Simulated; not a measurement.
# GaBN (doublet): PBE0, B3LYP over a scan of the distance N2–Ga3, cc-pVDZ, part 2 of 3

Gaussian basis; cc-pVDZ, all electrons in the functionals. The steps go on from the part before.

### 8 PBE0, 2.971 Å

in.yaml reads:

```yaml
crystal:
  periodic: [false, false, false]
  atoms:
    - {symbol: B, position_ang: [0.000000, 0.000000, -1.831667]}
    - {symbol: N, position_ang: [0.000000, 0.000000, -0.569667]}
    - {symbol: Ga, position_ang: [0.000000, 0.000000, 2.401333]}
basis:
  gaussian: {orbitals: cc-pVDZ}
magnetization: {spin_polarized: true, initial_magnetization: 1}
hamiltonian: {xc: {name: PBE0}}
output: {orbitals: {seedname: orbitals}}
```

Command:

```console
dft run in.yaml --threads 1 --pin off --events-out ev --progress --plain --max-ram 2393MiB
```

What it wrote, cut to the lines that bear on the results:

```text
Functional definition: PBE0
  name "PBE0"
  cite "Adamo & Barone, J. Chem. Phys. 110, 6158 (1999) doi:10.1063/1.478522"
  cite "Perdew, Burke & Ernzerhof, Phys. Rev. Lett. 77, 3865 (1996) doi:10.1103/PhysRevLett.77.3865"
  parent pbe
[...]
593 factors; integrals over basis functions are off by at most 1.2e-3 eV
[...]
mean field -54529.66364356 eV, -2003.9281773672 hartree, gradient 5.4e-5 eV, S^2 0.773332; 0 other end points of the search recorded, 0 dependent functions left out
reference -54529.66366774 eV, -2003.9281782557 hartree; 22, 21 occupied and 33, 34 virtual orbitals, 593 factors
Total energy: -54529.66366774 eV, -2003.9281782557 hartree
```

It took 2.4 s on 1 thread of Arm Neoverse V1, shared host.

From the report: ⟨S²⟩ of the determinant 0.773 (pure doublet: 0.75).

From 1.878 Å: +246.7 kJ/mol.

The fields below are evaluated on a grid from the run's orbitals.

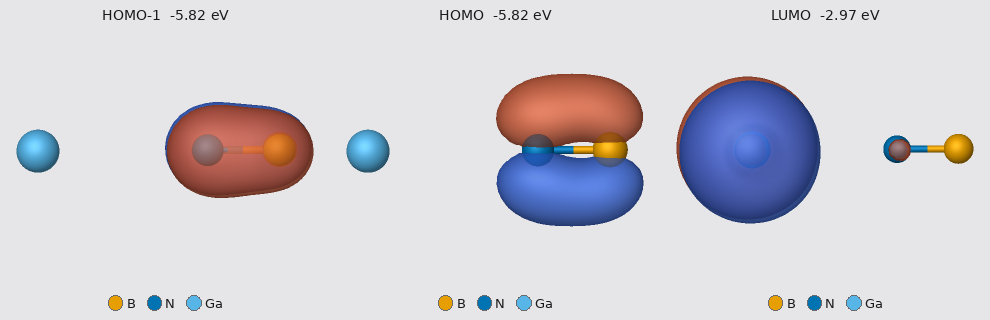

Frontier orbitals at PBE0/cc-pVDZ (alpha spin); each surface holds 70 % of the orbital's density, blue and red mark the sign.

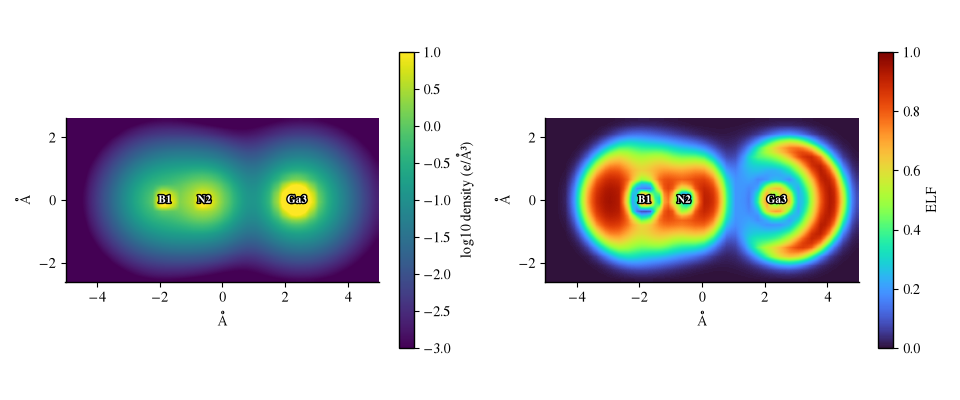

Density (left) and ELF (right) in a plane through or near 3 of the atoms.

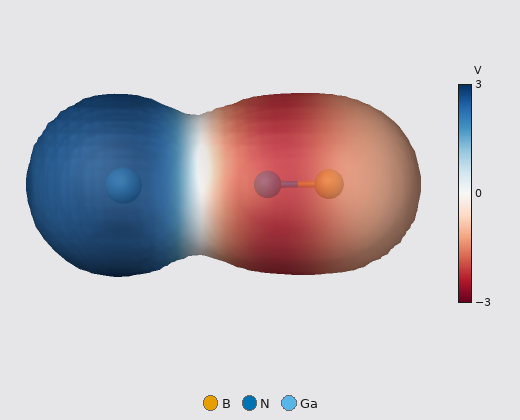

Electrostatic potential on the surface of density 0.002 e/bohr³; red is low, blue high. It runs from -2.30 V near N2 to 3.00 V near Ga3.

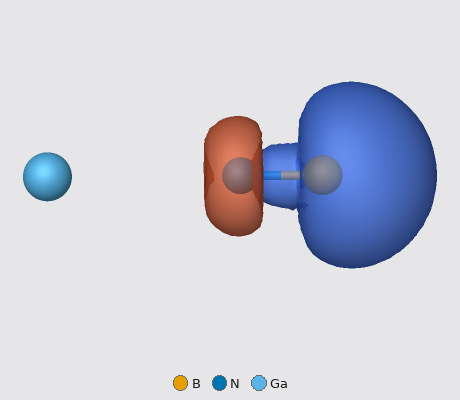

Spin density at ±0.02 e/Å³ (alpha excess blue, beta excess red).

### 9 PBE0, 3.555 Å

in.yaml reads:

```yaml
crystal:
  periodic: [false, false, false]
  atoms:
    - {symbol: B, position_ang: [0.000000, 0.000000, -2.026333]}
    - {symbol: N, position_ang: [0.000000, 0.000000, -0.764333]}
    - {symbol: Ga, position_ang: [0.000000, 0.000000, 2.790667]}
basis:
  gaussian: {orbitals: cc-pVDZ}
magnetization: {spin_polarized: true, initial_magnetization: 1}
hamiltonian: {xc: {name: PBE0}}
output: {forces: true, orbitals: {seedname: orbitals}}
```

Launched as before.

What it wrote:

```text
Functional definition: PBE0
  name "PBE0"
  cite "Adamo & Barone, J. Chem. Phys. 110, 6158 (1999) doi:10.1063/1.478522"
  cite "Perdew, Burke & Ernzerhof, Phys. Rev. Lett. 77, 3865 (1996) doi:10.1103/PhysRevLett.77.3865"
  parent pbe
  parameter a = 0.25
  parameter kappa = 0.804
  parameter beta = 0.06672455060314922
  exchange = (1 - a)*pbe_x(kappa = kappa, mu = beta*pi^2/3) + a*exact_x
  correlation = pbe_c(beta = beta)
593 factors; integrals over basis functions are off by at most 1.2e-3 eV
mean field evaluation 1: about -54517.8434 eV, gradient 4.6e1 eV
mean field evaluation 2: about -54297.1492 eV, gradient 9.1e1 eV
mean field evaluation 4: about -54524.4218 eV, gradient 2.6e1 eV
mean field evaluation 8: about -54524.4692 eV, gradient 2.6e1 eV
mean field evaluation 16: about -54528.5438 eV, gradient 1.1e-4 eV
mean field evaluation 32: about -54528.5438 eV, gradient 5.8e-6 eV
mean field evaluation 64: about -54527.3426 eV, gradient 1.9e0 eV
mean field evaluation 96: about -54528.3456 eV, gradient 2.7e0 eV
mean field -54528.54380093 eV, -2003.8870239096 hartree, gradient 1.5e-5 eV, S^2 0.793015; 13 other end points of the search recorded, 0 dependent functions left out
the calculation of the forces begins
reference -54528.54382640 eV, -2003.8870248458 hartree; 22, 21 occupied and 33, 34 virtual orbitals, 593 factors
Total energy: -54528.54382640 eV, -2003.8870248458 hartree
Atom 0 at     0.000000     0.000000    -2.026333 Å, force    -0.000000    -0.000000    -0.688362 eV/Å
Atom 1 at     0.000000     0.000000    -0.764333 Å, force     0.000000     0.000000     2.215542 eV/Å
Atom 2 at     0.000000     0.000000     2.790667 Å, force     0.000000     0.000000    -1.527180 eV/Å
Dipole moment:    -0.000000    -0.000000     2.267912 e Å
```

Run time: 12 s. Hardware: 1 thread of Arm Neoverse V1, shared host.

From the report: ⟨S²⟩ of the determinant 0.793 (pure doublet: 0.75).

From 1.878 Å: +354.8 kJ/mol.

The fields below are evaluated on a grid from the run's orbitals.

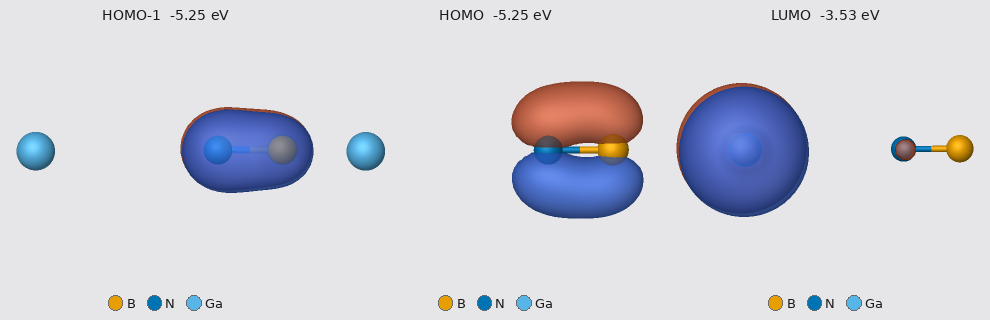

Frontier orbitals at PBE0/cc-pVDZ (alpha spin); each surface holds 70 % of the orbital's density, blue and red mark the sign.

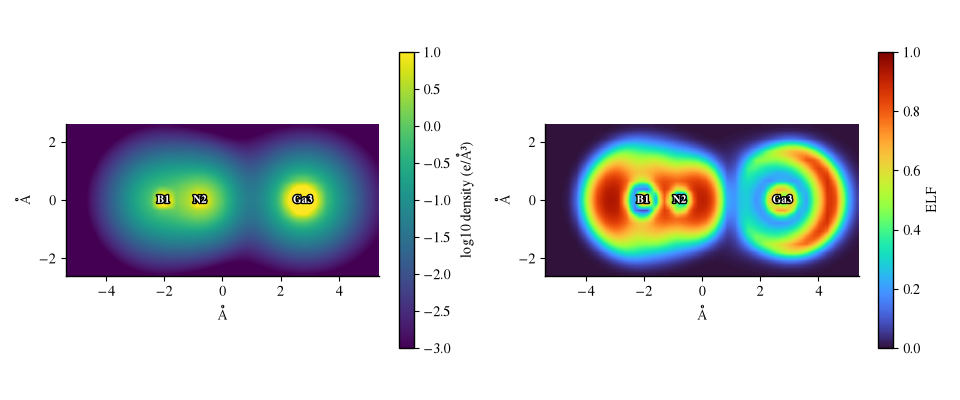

Density (left) and ELF (right) in a plane through or near 3 of the atoms.

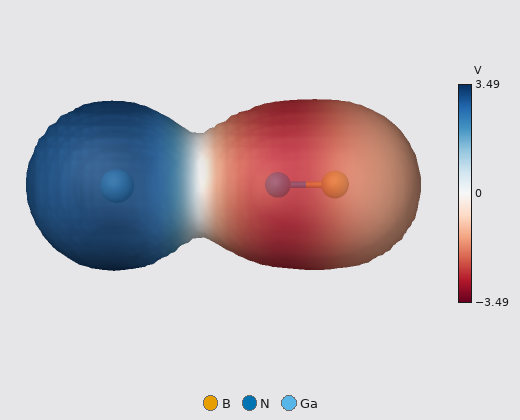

Electrostatic potential on the surface of density 0.002 e/bohr³; red is low, blue high. It runs from -2.71 V near N2 to 3.49 V near Ga3.

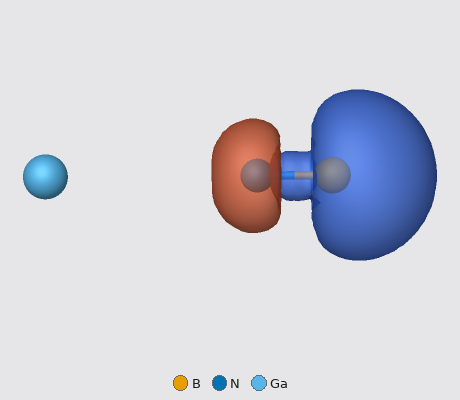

Spin density at ±0.02 e/Å³ (alpha excess blue, beta excess red).

### 10 PBE0, 4.116 Å

in.yaml reads:

```yaml
crystal:
  periodic: [false, false, false]
  atoms:
    - {symbol: B, position_ang: [0.000000, 0.000000, -2.213333]}
    - {symbol: N, position_ang: [0.000000, 0.000000, -0.951333]}
    - {symbol: Ga, position_ang: [0.000000, 0.000000, 3.164667]}
basis:
  gaussian: {orbitals: cc-pVDZ}
magnetization: {spin_polarized: true, initial_magnetization: 1}
hamiltonian: {xc: {name: PBE0}}
output: {forces: true, orbitals: {seedname: orbitals}}
```

The command is unchanged.

What it wrote:

```text
Functional definition: PBE0
  name "PBE0"
  cite "Adamo & Barone, J. Chem. Phys. 110, 6158 (1999) doi:10.1063/1.478522"
  cite "Perdew, Burke & Ernzerhof, Phys. Rev. Lett. 77, 3865 (1996) doi:10.1103/PhysRevLett.77.3865"
  parent pbe
  parameter a = 0.25
  parameter kappa = 0.804
  parameter beta = 0.06672455060314922
  exchange = (1 - a)*pbe_x(kappa = kappa, mu = beta*pi^2/3) + a*exact_x
  correlation = pbe_c(beta = beta)
593 factors; integrals over basis functions are off by at most 1.2e-3 eV
mean field evaluation 1: about -54517.0192 eV, gradient 4.6e1 eV
mean field evaluation 2: about -54284.3284 eV, gradient 9.0e1 eV
mean field evaluation 4: about -54523.1697 eV, gradient 2.8e1 eV
mean field evaluation 8: about -54523.2186 eV, gradient 2.8e1 eV
mean field evaluation 16: about -54527.8952 eV, gradient 6.4e-5 eV
mean field evaluation 32: about -54527.8973 eV, gradient 2.3e-1 eV
mean field evaluation 64: about -54527.1712 eV, gradient 5.0e0 eV
mean field evaluation 96: about -54527.0237 eV, gradient 6.9e-5 eV
mean field evaluation 128: about -54527.1208 eV, gradient 1.8e0 eV
mean field evaluation 160: about -54527.3953 eV, gradient 5.3e0 eV
mean field evaluation 192: about -54527.8041 eV, gradient 4.1e-1 eV
mean field -54527.91408782 eV, -2003.8638823797 hartree, gradient 1.9e-7 eV, S^2 1.106465; 18 other end points of the search recorded, 0 dependent functions left out
the calculation of the forces begins
reference -54527.91411677 eV, -2003.8638834435 hartree; 22, 21 occupied and 33, 34 virtual orbitals, 593 factors
WARN: the results are in doubt because the forces break the atoms' symmetry
Total energy: -54527.91411677 eV, -2003.8638834435 hartree
Atom 0 at     0.000000     0.000000    -2.213333 Å, force    -0.032359     0.059033    -1.648332 eV/Å
Atom 1 at     0.000000     0.000000    -0.951333 Å, force     0.042281    -0.077134     2.341907 eV/Å
Atom 2 at     0.000000     0.000000     3.164667 Å, force    -0.009922     0.018100    -0.693576 eV/Å
Dipole moment:    -0.018036     0.032904     2.088536 e Å
In doubt: the forces break the atoms' symmetry
```

It took 29 s on 1 thread of Arm Neoverse V1, shared host.

From the report: ⟨S²⟩ of the determinant 1.106 (pure doublet: 0.75). Mind the lines of doubt at the end of the log.

From 1.878 Å: +415.5 kJ/mol.

### 11 PBE0, 5.173 Å

in.yaml reads:

```yaml
crystal:
  periodic: [false, false, false]
  atoms:
    - {symbol: B, position_ang: [0.000000, 0.000000, -2.565667]}
    - {symbol: N, position_ang: [0.000000, 0.000000, -1.303667]}
    - {symbol: Ga, position_ang: [0.000000, 0.000000, 3.869333]}
basis:
  gaussian: {orbitals: cc-pVDZ}
magnetization: {spin_polarized: true, initial_magnetization: 1}
hamiltonian: {xc: {name: PBE0}}
output: {forces: true, orbitals: {seedname: orbitals}}
```

Launched as before.

What it wrote:

```text
Functional definition: PBE0
  name "PBE0"
  cite "Adamo & Barone, J. Chem. Phys. 110, 6158 (1999) doi:10.1063/1.478522"
  cite "Perdew, Burke & Ernzerhof, Phys. Rev. Lett. 77, 3865 (1996) doi:10.1103/PhysRevLett.77.3865"
  parent pbe
  parameter a = 0.25
  parameter kappa = 0.804
  parameter beta = 0.06672455060314922
  exchange = (1 - a)*pbe_x(kappa = kappa, mu = beta*pi^2/3) + a*exact_x
  correlation = pbe_c(beta = beta)
593 factors; integrals over basis functions are off by at most 1.2e-3 eV
mean field evaluation 1: about -54516.0613 eV, gradient 4.7e1 eV
mean field evaluation 2: about -54268.3842 eV, gradient 9.0e1 eV
mean field evaluation 4: about -54518.5191 eV, gradient 3.3e1 eV
mean field evaluation 8: about -54525.5614 eV, gradient 8.5e0 eV
mean field evaluation 16: about -54527.1567 eV, gradient 3.3e0 eV
mean field evaluation 32: about -54527.5172 eV, gradient 3.5e-2 eV
mean field evaluation 64: about -54527.5979 eV, gradient 4.1e-1 eV
mean field evaluation 96: about -54526.8453 eV, gradient 6.4e0 eV
mean field evaluation 128: about -54527.4162 eV, gradient 2.1e0 eV
mean field evaluation 160: about -54527.5932 eV, gradient 2.1e-1 eV
mean field evaluation 192: about -54527.5125 eV, gradient 9.3e-2 eV
mean field evaluation 224: about -54527.2021 eV, gradient 2.0e-1 eV
mean field -54527.60027226 eV, -2003.8523498707 hartree, gradient 4.3e-6 eV, S^2 1.378671; 17 other end points of the search recorded, 0 dependent functions left out
the calculation of the forces begins
reference -54527.60030400 eV, -2003.8523510372 hartree; 22, 21 occupied and 33, 34 virtual orbitals, 593 factors
Total energy: -54527.60030400 eV, -2003.8523510372 hartree
Atom 0 at     0.000000     0.000000    -2.565667 Å, force     0.000000     0.000000    -2.866390 eV/Å
Atom 1 at     0.000000     0.000000    -1.303667 Å, force    -0.000000    -0.000000     3.046401 eV/Å
Atom 2 at     0.000000     0.000000     3.869333 Å, force     0.000000     0.000000    -0.180011 eV/Å
Dipole moment:    -0.000000    -0.000000     1.758316 e Å
```

It took 30 s on 1 thread of Arm Neoverse V1, shared host.

From the report: ⟨S²⟩ of the determinant 1.379 (pure doublet: 0.75). The determinant is far from a pure spin state, so its energy mixes those of several spin states (harmless only where they are near-degenerate, as at dissociation).

From 1.878 Å: +445.8 kJ/mol.

### 12 PBE0, 6.341 Å

in.yaml reads:

```yaml
crystal:
  periodic: [false, false, false]
  atoms:
    - {symbol: B, position_ang: [0.000000, 0.000000, -2.955000]}
    - {symbol: N, position_ang: [0.000000, 0.000000, -1.693000]}
    - {symbol: Ga, position_ang: [0.000000, 0.000000, 4.648000]}
basis:
  gaussian: {orbitals: cc-pVDZ}
magnetization: {spin_polarized: true, initial_magnetization: 1}
hamiltonian: {xc: {name: PBE0}}
output: {forces: true, orbitals: {seedname: orbitals}}
```

Same command.

What it wrote:

```text
Functional definition: PBE0
  name "PBE0"
  cite "Adamo & Barone, J. Chem. Phys. 110, 6158 (1999) doi:10.1063/1.478522"
  cite "Perdew, Burke & Ernzerhof, Phys. Rev. Lett. 77, 3865 (1996) doi:10.1103/PhysRevLett.77.3865"
  parent pbe
  parameter a = 0.25
  parameter kappa = 0.804
  parameter beta = 0.06672455060314922
  exchange = (1 - a)*pbe_x(kappa = kappa, mu = beta*pi^2/3) + a*exact_x
  correlation = pbe_c(beta = beta)
593 factors; integrals over basis functions are off by at most 1.2e-3 eV
mean field evaluation 1: about -54515.4489 eV, gradient 4.7e1 eV
mean field evaluation 2: about -54256.5420 eV, gradient 9.0e1 eV
mean field evaluation 4: about -54522.3555 eV, gradient 2.5e1 eV
mean field evaluation 8: about -54522.4225 eV, gradient 2.5e1 eV
mean field evaluation 16: about -54527.2120 eV, gradient 1.8e0 eV
mean field evaluation 32: about -54527.3746 eV, gradient 1.5e-2 eV
mean field evaluation 64: about -54527.1444 eV, gradient 4.0e-1 eV
mean field evaluation 96: about -54517.7797 eV, gradient 2.8e1 eV
mean field evaluation 128: about -54527.1051 eV, gradient 3.6e-6 eV
mean field evaluation 160: about -54527.1447 eV, gradient 6.8e-1 eV
mean field evaluation 192: about -54527.3492 eV, gradient 1.2e-1 eV
mean field evaluation 224: about -54527.4439 eV, gradient 1.3e-1 eV
mean field evaluation 256: about -54526.8503 eV, gradient 1.8e0 eV
mean field evaluation 288: about -54526.6760 eV, gradient 6.0e0 eV
mean field evaluation 320: about -54527.0434 eV, gradient 3.2e0 eV
mean field evaluation 352: about -54527.4694 eV, gradient 7.4e-3 eV
mean field -54527.47074909 eV, -2003.8475899818 hartree, gradient 3.1e-9 eV, S^2 1.445570; 20 other end points of the search recorded, 0 dependent functions left out
the calculation of the forces begins
reference -54527.47078365 eV, -2003.8475912521 hartree; 22, 21 occupied and 33, 34 virtual orbitals, 593 factors
Total energy: -54527.47078365 eV, -2003.8475912521 hartree
Atom 0 at     0.000000     0.000000    -2.955000 Å, force    -0.000000     0.000000    -3.112440 eV/Å
Atom 1 at     0.000000     0.000000    -1.693000 Å, force    -0.000000    -0.000000     3.180427 eV/Å
Atom 2 at     0.000000     0.000000     4.648000 Å, force     0.000000     0.000000    -0.067987 eV/Å
Dipole moment:     0.000000     0.000000     1.797443 e Å
```

Run time: 50 s. Hardware: 1 thread of Arm Neoverse V1, shared host.

From the report: ⟨S²⟩ of the determinant 1.446 (pure doublet: 0.75). The determinant is far from a pure spin state, so its energy mixes those of several spin states (harmless only where they are near-degenerate, as at dissociation).

From 1.878 Å: +458.3 kJ/mol.

### 13 B3LYP, 1.527 Å

in.yaml reads:

```yaml
crystal:
  periodic: [false, false, false]
  atoms:
    - {symbol: B, position_ang: [0.000000, 0.000000, -1.350333]}
    - {symbol: N, position_ang: [0.000000, 0.000000, -0.088333]}
    - {symbol: Ga, position_ang: [0.000000, 0.000000, 1.438667]}
basis:
  gaussian: {orbitals: cc-pVDZ}
magnetization: {spin_polarized: true, initial_magnetization: 1}
hamiltonian: {xc: {name: B3LYP}}
```

Launched as before.

What it wrote, cut to the lines that bear on the results:

```text
Functional definition: B3LYP
  name "B3LYP"
  cite "Stephens, Devlin, Chabalowski & Frisch, J. Phys. Chem. 98, 11623 (1994) doi:10.1021/j100096a001"
  cite "Becke, Phys. Rev. A 38, 3098 (1988) doi:10.1103/PhysRevA.38.3098"
  cite "Lee, Yang & Parr, Phys. Rev. B 37, 785 (1988) doi:10.1103/PhysRevB.37.785"
  cite "Vosko, Wilk & Nusair, Can. J. Phys. 58, 1200 (1980) doi:10.1139/p80-159"
[...]
598 factors; integrals over basis functions are off by at most 1.2e-3 eV
[...]
mean field -54541.32041552 eV, -2004.3565558354 hartree, gradient 4.6e-5 eV, S^2 0.755804; 0 other end points of the search recorded, 0 dependent functions left out
reference -54541.32060565 eV, -2004.3565628227 hartree; 22, 21 occupied and 33, 34 virtual orbitals, 598 factors
Total energy: -54541.32060565 eV, -2004.3565628227 hartree
```

Wall time 2.4 s (1 thread of Arm Neoverse V1, shared host).

From the report: ⟨S²⟩ of the determinant 0.756 (pure doublet: 0.75).

### 14 B3LYP, 1.663 Å

in.yaml reads:

```yaml
crystal:
  periodic: [false, false, false]
  atoms:
    - {symbol: B, position_ang: [0.000000, 0.000000, 1.395667]}
    - {symbol: N, position_ang: [0.000000, 0.000000, 0.133667]}
    - {symbol: Ga, position_ang: [0.000000, 0.000000, -1.529333]}
basis:
  gaussian: {orbitals: cc-pVDZ}
magnetization: {spin_polarized: true, initial_magnetization: 1}
hamiltonian: {xc: {name: B3LYP}}
```

Launched as before.

What it wrote, cut to the lines that bear on the results:

```text
Functional definition: B3LYP
  name "B3LYP"
  cite "Stephens, Devlin, Chabalowski & Frisch, J. Phys. Chem. 98, 11623 (1994) doi:10.1021/j100096a001"
  cite "Becke, Phys. Rev. A 38, 3098 (1988) doi:10.1103/PhysRevA.38.3098"
  cite "Lee, Yang & Parr, Phys. Rev. B 37, 785 (1988) doi:10.1103/PhysRevB.37.785"
  cite "Vosko, Wilk & Nusair, Can. J. Phys. 58, 1200 (1980) doi:10.1139/p80-159"
[...]
596 factors; integrals over basis functions are off by at most 1.2e-3 eV
[...]
mean field -54542.71734106 eV, -2004.4078919022 hartree, gradient 7.3e-5 eV, S^2 0.757039; 0 other end points of the search recorded, 0 dependent functions left out
reference -54542.71753374 eV, -2004.4078989830 hartree; 22, 21 occupied and 33, 34 virtual orbitals, 596 factors
Total energy: -54542.71753374 eV, -2004.4078989830 hartree
```

Run time: 2.4 s. Hardware: 1 thread of Arm Neoverse V1, shared host.

From the report: ⟨S²⟩ of the determinant 0.757 (pure doublet: 0.75).

### 15 B3LYP, 1.878 Å

in.yaml reads:

```yaml
crystal:
  periodic: [false, false, false]
  atoms:
    - {symbol: B, position_ang: [0.000000, 0.000000, -1.467200]}
    - {symbol: N, position_ang: [0.000000, 0.000000, -0.205200]}
    - {symbol: Ga, position_ang: [0.000000, 0.000000, 1.672400]}
basis:
  gaussian: {orbitals: cc-pVDZ}
magnetization: {spin_polarized: true, initial_magnetization: 1}
hamiltonian: {xc: {name: B3LYP}}
```

Same command.

What it wrote, cut to the lines that bear on the results:

```text
Functional definition: B3LYP
  name "B3LYP"
  cite "Stephens, Devlin, Chabalowski & Frisch, J. Phys. Chem. 98, 11623 (1994) doi:10.1021/j100096a001"
  cite "Becke, Phys. Rev. A 38, 3098 (1988) doi:10.1103/PhysRevA.38.3098"
  cite "Lee, Yang & Parr, Phys. Rev. B 37, 785 (1988) doi:10.1103/PhysRevB.37.785"
  cite "Vosko, Wilk & Nusair, Can. J. Phys. 58, 1200 (1980) doi:10.1139/p80-159"
[...]
593 factors; integrals over basis functions are off by at most 1.2e-3 eV
[...]
mean field -54543.37393684 eV, -2004.4320213522 hartree, gradient 3.4e-5 eV, S^2 0.758975; 0 other end points of the search recorded, 0 dependent functions left out
reference -54543.37413027 eV, -2004.4320284606 hartree; 22, 21 occupied and 33, 34 virtual orbitals, 593 factors
Total energy: -54543.37413027 eV, -2004.4320284606 hartree
```

Wall time 2.2 s (1 thread of Arm Neoverse V1, shared host).

From the report: ⟨S²⟩ of the determinant 0.759 (pure doublet: 0.75).

### 16 B3LYP, 2.028 Å

in.yaml reads:

```yaml
crystal:
  periodic: [false, false, false]
  atoms:
    - {symbol: B, position_ang: [0.000000, 0.000000, 1.517333]}
    - {symbol: N, position_ang: [0.000000, 0.000000, 0.255333]}
    - {symbol: Ga, position_ang: [0.000000, 0.000000, -1.772667]}
basis:
  gaussian: {orbitals: cc-pVDZ}
magnetization: {spin_polarized: true, initial_magnetization: 1}
hamiltonian: {xc: {name: B3LYP}}
```

Launched as before.

What it wrote, cut to the lines that bear on the results:

```text
Functional definition: B3LYP
  name "B3LYP"
  cite "Stephens, Devlin, Chabalowski & Frisch, J. Phys. Chem. 98, 11623 (1994) doi:10.1021/j100096a001"
  cite "Becke, Phys. Rev. A 38, 3098 (1988) doi:10.1103/PhysRevA.38.3098"
  cite "Lee, Yang & Parr, Phys. Rev. B 37, 785 (1988) doi:10.1103/PhysRevB.37.785"
  cite "Vosko, Wilk & Nusair, Can. J. Phys. 58, 1200 (1980) doi:10.1139/p80-159"
[...]
593 factors; integrals over basis functions are off by at most 1.2e-3 eV
[...]
mean field -54543.28677948 eV, -2004.4288183784 hartree, gradient 3.7e-5 eV, S^2 0.759910; 0 other end points of the search recorded, 0 dependent functions left out
reference -54543.28697283 eV, -2004.4288254836 hartree; 22, 21 occupied and 33, 34 virtual orbitals, 593 factors
Total energy: -54543.28697283 eV, -2004.4288254836 hartree
```

It took 2.3 s on 1 thread of Arm Neoverse V1, shared host.

From the report: ⟨S²⟩ of the determinant 0.760 (pure doublet: 0.75).

From 1.878 Å: +8.4 kJ/mol.

### 17 B3LYP, 2.322 Å

in.yaml reads:

```yaml
crystal:
  periodic: [false, false, false]
  atoms:
    - {symbol: B, position_ang: [0.000000, 0.000000, -1.615333]}
    - {symbol: N, position_ang: [0.000000, 0.000000, -0.353333]}
    - {symbol: Ga, position_ang: [0.000000, 0.000000, 1.968667]}
basis:
  gaussian: {orbitals: cc-pVDZ}
magnetization: {spin_polarized: true, initial_magnetization: 1}
hamiltonian: {xc: {name: B3LYP}}
```

Same command.

What it wrote, cut to the lines that bear on the results:

```text
Functional definition: B3LYP
  name "B3LYP"
  cite "Stephens, Devlin, Chabalowski & Frisch, J. Phys. Chem. 98, 11623 (1994) doi:10.1021/j100096a001"
  cite "Becke, Phys. Rev. A 38, 3098 (1988) doi:10.1103/PhysRevA.38.3098"
  cite "Lee, Yang & Parr, Phys. Rev. B 37, 785 (1988) doi:10.1103/PhysRevB.37.785"
  cite "Vosko, Wilk & Nusair, Can. J. Phys. 58, 1200 (1980) doi:10.1139/p80-159"
[...]
593 factors; integrals over basis functions are off by at most 1.2e-3 eV
[...]
mean field -54542.63831499 eV, -2004.4049877479 hartree, gradient 3.2e-5 eV, S^2 0.761134; 0 other end points of the search recorded, 0 dependent functions left out
reference -54542.63850923 eV, -2004.4049948858 hartree; 22, 21 occupied and 33, 34 virtual orbitals, 593 factors
Total energy: -54542.63850923 eV, -2004.4049948858 hartree
```

Run time: 2.4 s. Hardware: 1 thread of Arm Neoverse V1, shared host.

From the report: ⟨S²⟩ of the determinant 0.761 (pure doublet: 0.75).

From 1.878 Å: +71.0 kJ/mol.

[end of part 2 of 3]
